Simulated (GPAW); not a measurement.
# X-ray absorption near the N K edge of TaN

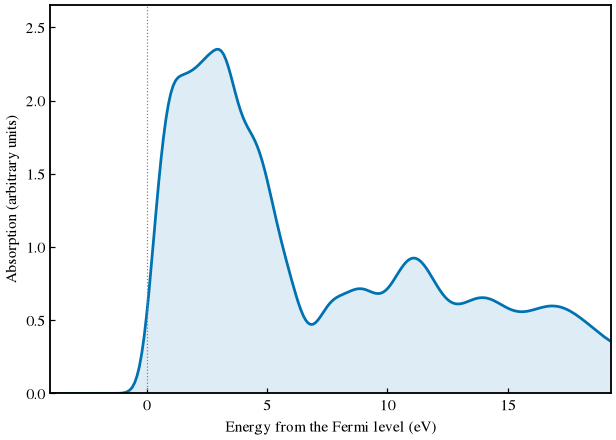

TaN, hexagonal, space group P6̄m2 (No. 187); a = 2.938 Å and c = 2.883 Å. The nearest neighbours of the N atom in question are six Ta at 2.23 Å. GPAW gave the spectrum, with LDA and dipole transitions into the empty bands. One of the 24 atoms of the repeated cell carries a core hole, and the excited electron sits in the lowest empty state. Each line is drawn as a Gaussian of 0.9 eV full width that widens to 3.5 eV at 25 eV.

The curve peaks 2.9 eV above the Fermi level, with others at 8.9 eV, 11.1 eV, 13.9 eV and 16.8 eV. Half of the greatest height is reached at 0.4 eV. With holes 6.5 Å apart the shape may not be converged with the size of the cell. Part of the fall towards the end of the range may be lost weight, since the method's partial waves grow incomplete there.

Unless a measurement is named, the values are calculated.

Run times and hardware (GPAW, LDA, TaN, cutoff 500 eV), all on 4 MPI ranks of Intel Xeon 6975P-C (Granite Rapids), shared host:

| run | atoms | k-mesh | spectrum's k-mesh | empty bands | core hole | wall time |
| --- | --- | --- | --- | --- | --- | --- |
| SCF | 2 | 10×10×9 | – | – | – | 5 s |
| core-level spectrum | 24 | 3×3×3 | 4×4×4 | 216 | XCH | 6.3 min |
